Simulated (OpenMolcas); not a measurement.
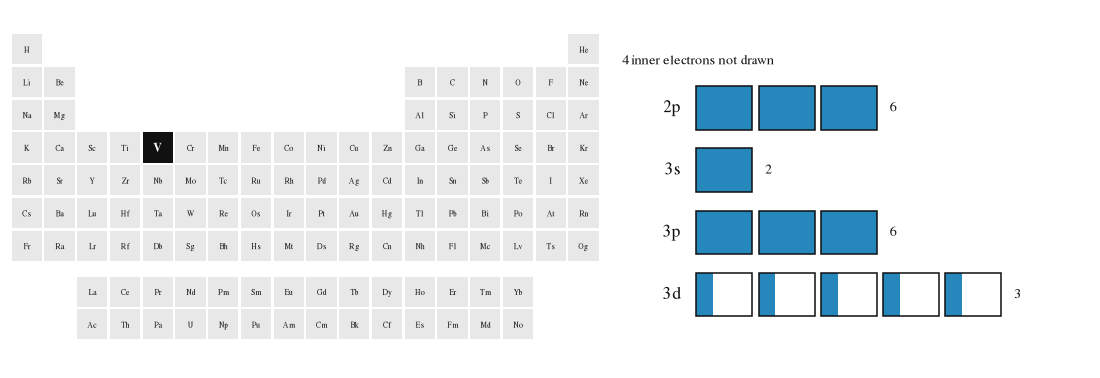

Left, the place of vanadium in the periodic table; right, the outer shells of the leading configuration of the lowest level: a box for each of the 2l + 1 orbitals, shaded by the share of the shell that is filled, with the electron count at the right.

# Run report: V²⁺, multiconfigurational calculation (part 1 of 2)

- system: V²⁺, among 4 point charges of −1.5 e at 1.74 Å, tetrahedron (Td), whose field is part of the energies.
- method: state-averaged CASSCF, active space 3 electrons in the shell 3d, basis ANO-RCC-VDZP, DKH2 scalar Hamiltonian, spin-orbit coupling by RASSI with atomic mean-field integrals (OpenMolcas)

### The input
```
&GATEWAY
Coord
1

V 0.0 0.0 0.0
Basis=ANO-RCC-VDZP
Group=NoSym
NoMove
AngMom=0.0 0.0 0.0
AMFI
XField
4 Angstrom 0
1.004589 1.004589 1.004589 -1.500000
1.004589 -1.004589 -1.004589 -1.500000
-1.004589 1.004589 -1.004589 -1.500000
-1.004589 -1.004589 1.004589 -1.500000
&SEWARD
&RASSCF
FileOrb=start.orb
Symmetry=1
Spin=4
nActEl=3 0 0
Inactive=9
Ras2=5
CIRoot=10 10 1
SDav=10
CIMx=300
Iter=120 100
PrWF=0.3
OrbListing=Nothing
MaxOrb=0
>>> COPY $Project.JobIph JOB001
&RASSCF
FileOrb=start.orb
Symmetry=1
Spin=2
nActEl=3 0 0
Inactive=9
Ras2=5
CIRoot=40 40 1
SDav=40
CIMx=300
Iter=120 100
PrWF=0.3
OrbListing=Nothing
MaxOrb=0
>>> COPY $Project.JobIph JOB002
&RASSI
NrOfJobIphs=2 10 40
1 2 3 4 5 6 7 8 9 10
1 2 3 4 5 6 7 8 9 10 11 12 13 14 15 16 17 18 19 20 21 22 23 24 25 26 27
28 29 30 31 32 33 34 35 36 37 38 39 40
IphNames
JOB001
JOB002
EJob
SpinOrbit
DIPRint=1.0
SOCoupling=1000.0
Subsets=2
Property=9
'ANGMOM' 1 'ANGMOM' 2 'ANGMOM' 3 'MLTPL  1' 1 'MLTPL  1' 2 'MLTPL  1' 3
'AMFI' 1 'AMFI' 2 'AMFI' 3
SOProperty=3
'ANGMOM' 1 'ANGMOM' 2 'ANGMOM' 3
```

The file start.orb holds starting orbitals from an earlier step. A driver script formed the levels outside the program, from RASSI's spin-orbit matrix and the active-space energies, averaged over the components of each term or state.

Launched with:
```bash
OMP_NUM_THREADS=1 MOLCAS_MEM=1689 MOLCAS_PROJECT=a pymolcas a.inp > a.log  # once for each step of the input, in one work folder
```

### Output (extracts)
```
--- SEWARD ---
Basis set label: V.ANO-RCC...5S4P2D1F.

      Electronic valence basis set:
      ------------------
      Associated Effective Charge  23.000000 au
      Associated Actual Charge     23.000000 au
      Nuclear Model: Point charge

      Shell  nPrim  nBasis  Cartesian Spherical Contaminant
         s      21       5        X
         p      15       4        X
         d      10       2                 X
         f       6       1                 X
                  Relativistic Douglas-Kroll-Hess integrals:
                    - DKH order of Hamiltonian: 2
                    - DKH order of Properties : 0
                  Atomic mean-field integrals
--- RASSCF ---
Wave function specifications:
      -----------------------------

      Number of closed shell electrons          18
      Number of electrons in active shells       3
      Max number of holes in RAS1 space          0
      Max nr of electrons in RAS3 space          0
      Number of inactive orbitals                9
      Number of active orbitals                  5
      Number of secondary orbitals              20
      Spin quantum number                      1.5
      State symmetry                             1
Orbital specifications:
      -----------------------

      Symmetry species                           1
                                                 a
      Frozen orbitals                            0
      Inactive orbitals                          9
      Active orbitals                            5
      RAS1 orbitals                              0
      RAS2 orbitals                              5
      RAS3 orbitals                              0
      Secondary orbitals                        20
      Deleted orbitals                           0
      Number of basis functions                 34
      Number of CSFs                            10
      Number of root(s) required                10
      Iter CI   SX   CI       RASSCF       Energy    max ROT     max BLB   max BLB  Level Ln srch  Step   QN
          iter iter root      energy       change     param      element    value   shift minimum  type update
 Nr of preliminary CI iterations:   1
        1   1    7    0  -951.03322367    0.00E+00  -6.88E-02    7  20 1 -1.24E-01*  0.79   0.00    SX    NO
        2   1    7    0  -951.07521480   -4.20E-02*  5.41E-02    9  22 1  3.60E-02*  0.86   0.00    SX    NO
        3   1    6    0  -951.08453392   -9.32E-03* -4.19E-02   10  19 1  2.13E-02*  0.85   0.00    SX    NO
        4   1    6    0  -951.08940013   -4.87E-03* -3.24E-02   11  17 1  1.63E-02*  0.84   0.00    SX    NO
        5   1    6    0  -951.09222678   -2.83E-03* -4.16E-02   11  17 1  1.25E-02*  0.83   2.50    LS   YES
        6   1    6    0  -951.09474992   -2.52E-03* -4.73E-02    9  22 1 -8.11E-03*  0.82   2.36    LS   YES
        7   1    7    0  -951.09601023   -1.26E-03*  1.44E-02    9  22 1 -1.45E-02*  0.80   1.19    QN   YES
        8   1    6    0  -951.09642270   -4.12E-04*  1.13E-02    9  22 1 -4.07E-03*  0.80   1.82    LS   YES
        9   1    6    0  -951.09652705   -1.04E-04* -4.79E-03    9  22 1  4.00E-03*  0.80   1.05    QN   YES
       10   1    6    0  -951.09661124   -8.42E-05* -2.04E-03    9  22 1  1.66E-03*  0.80   1.43    LS   YES
       11   1    6    0  -951.09661958   -8.34E-06*  5.07E-04    3  20 1  1.12E-03*  0.80   1.01    QN   YES
       12   1    5    0  -951.09662096   -1.38E-06* -3.41E-04    8  21 1  3.01E-04*  0.80   1.67    LS   YES
       13   1    5    0  -951.09662123   -2.68E-07*  2.25E-04    5  22 1 -6.38E-04*  0.80   1.00    QN   YES
       14   1    4    0  -951.09662134   -1.06E-07*  6.79E-05    5  22 1 -1.13E-04*  0.80   1.29    QN   YES
       15   1    4    0  -951.09662135   -9.90E-09   5.05E-06    4  21 1  2.03E-05   0.80   1.10    QN   YES
      Convergence after 15 iterations
       16   1    4    0  -951.09662135   -3.79E-10   5.05E-06    5  22 1  7.83E-06   0.80   1.10    QN   YES
      Natural orbitals and occupation numbers for root  1
      sym 1:   0.871038   0.128962   1.000000   0.128962   0.871038
      Natural orbitals and occupation numbers for root  2
      sym 1:   0.051677   0.948323   1.000000   0.051677   0.948323
      Natural orbitals and occupation numbers for root  3
      sym 1:   0.051429   0.051429   1.000000   0.948571   0.948571
::    RASSCF root number  1 Total energy:   -951.12038824
::    RASSCF root number  2 Total energy:   -951.12038824
::    RASSCF root number  3 Total energy:   -951.12038824
::    RASSCF root number  4 Total energy:   -951.11107074
::    RASSCF root number  5 Total energy:   -951.11107074
::    RASSCF root number  6 Total energy:   -951.11107074
::    RASSCF root number  7 Total energy:   -951.09881954
::    RASSCF root number  8 Total energy:   -951.05767233
::    RASSCF root number  9 Total energy:   -951.05767233
::    RASSCF root number 10 Total energy:   -951.05767233
--- RASSCF ---
Wave function specifications:
      -----------------------------

      Number of closed shell electrons          18
      Number of electrons in active shells       3
      Max number of holes in RAS1 space          0
      Max nr of electrons in RAS3 space          0
      Number of inactive orbitals                9
      Number of active orbitals                  5
      Number of secondary orbitals              20
      Spin quantum number                      0.5
      State symmetry                             1
Orbital specifications:
      -----------------------

      Symmetry species                           1
                                                 a
      Frozen orbitals                            0
      Inactive orbitals                          9
      Active orbitals                            5
      RAS1 orbitals                              0
      RAS2 orbitals                              5
      RAS3 orbitals                              0
      Secondary orbitals                        20
      Deleted orbitals                           0
      Number of basis functions                 34
      Number of CSFs                            40
      Number of root(s) required                40
      Iter CI   SX   CI       RASSCF       Energy    max ROT     max BLB   max BLB  Level Ln srch  Step   QN
          iter iter root      energy       change     param      element    value   shift minimum  type update
 Nr of preliminary CI iterations:   1
        1   1    6    0  -951.01171768    0.00E+00   1.51E-02   14  27 1 -1.23E-02*  0.79   0.00    SX    NO
        2   1    6    0  -951.01294037   -1.22E-03*  6.75E-03    7  20 1 -1.26E-02*  0.78   0.00    SX    NO
        3   1    6    0  -951.01324392   -3.04E-04*  5.15E-03    7  20 1 -5.34E-03*  0.77   0.00    SX    NO
        4   1    6    0  -951.01335738   -1.13E-04*  3.77E-03    7  20 1 -3.09E-03*  0.77   0.00    SX    NO
        5   1    6    0  -951.01340780   -5.04E-05*  5.53E-03    7  20 1 -1.78E-03*  0.77   2.50    LS   YES
        6   1    5    0  -951.01344827   -4.05E-05*  2.77E-03   10  19 1  6.90E-04*  0.77   1.51    LS   YES
        7   1    6    0  -951.01345343   -5.16E-06*  1.05E-03    7  20 1  1.06E-03*  0.77   1.01    QN   YES
        8   1    5    0  -951.01345916   -5.73E-06*  1.50E-03    7  20 1  5.93E-04*  0.77   2.43    LS   YES
        9   1    5    0  -951.01346220   -3.04E-06* -9.36E-05    7  17 1 -1.03E-04*  0.77   1.01    QN   YES
       10   1    5    0  -951.01346228   -7.72E-08* -6.92E-05    7  20 1 -4.77E-05   0.77   1.74    LS   YES
       11   1    4    0  -951.01346230   -1.70E-08* -2.00E-05    5  22 1 -3.50E-05   0.77   1.00    QN   YES
       12   1    4    0  -951.01346230   -2.51E-09  -9.32E-06    7  17 1  9.55E-06   0.77   1.29    QN   YES
      Convergence after 12 iterations
       13   1    4    0  -951.01346230   -3.29E-10  -9.32E-06    5  22 1  2.91E-06   0.77   1.29    QN   YES
      Natural orbitals and occupation numbers for root  1
      sym 1:   0.666667   0.500000   0.666667   0.500000   0.666667
      Natural orbitals and occupation numbers for root  2
      sym 1:   0.154567   0.260329   0.924524   0.870485   0.790095
      Natural orbitals and occupation numbers for root  3
      sym 1:   0.200253   0.911468   0.769955   0.890225   0.228099
::    RASSCF root number  1 Total energy:   -951.05977071
::    RASSCF root number  2 Total energy:   -951.05869693
::    RASSCF root number  3 Total energy:   -951.05869693
::    RASSCF root number  4 Total energy:   -951.05869693
::    RASSCF root number  5 Total energy:   -951.05845224
::    RASSCF root number  6 Total energy:   -951.05845224
::    RASSCF root number  7 Total energy:   -951.05316850
::    RASSCF root number  8 Total energy:   -951.05316850
::    RASSCF root number  9 Total energy:   -951.05316850
::    RASSCF root number 10 Total energy:   -951.03869688
::    RASSCF root number 11 Total energy:   -951.03869688
::    RASSCF root number 12 Total energy:   -951.03863387
::    RASSCF root number 13 Total energy:   -951.03863387
::    RASSCF root number 14 Total energy:   -951.03863387
::    RASSCF root number 15 Total energy:   -951.03524230
::    RASSCF root number 16 Total energy:   -951.03524230
::    RASSCF root number 17 Total energy:   -951.03524230
::    RASSCF root number 18 Total energy:   -951.03357425
::    RASSCF root number 19 Total energy:   -951.03357425
::    RASSCF root number 20 Total energy:   -951.03357425
::    RASSCF root number 21 Total energy:   -951.03010278
::    RASSCF root number 22 Total energy:   -951.03010278
::    RASSCF root number 23 Total energy:   -951.03010278
::    RASSCF root number 24 Total energy:   -951.02182304
::    RASSCF root number 25 Total energy:   -951.02182304
::    RASSCF root number 26 Total energy:   -951.02182304
::    RASSCF root number 27 Total energy:   -951.02089493
::    RASSCF root number 28 Total energy:   -951.02089493
::    RASSCF root number 29 Total energy:   -950.98971578
::    RASSCF root number 30 Total energy:   -950.98404122
```

(Continued in part 2.) Outcome of the run: converged.

The OpenMolcas run behind this took 9.8 s of wall time on one thread of Arm Neoverse V2. The host was shared, so the time is rough.
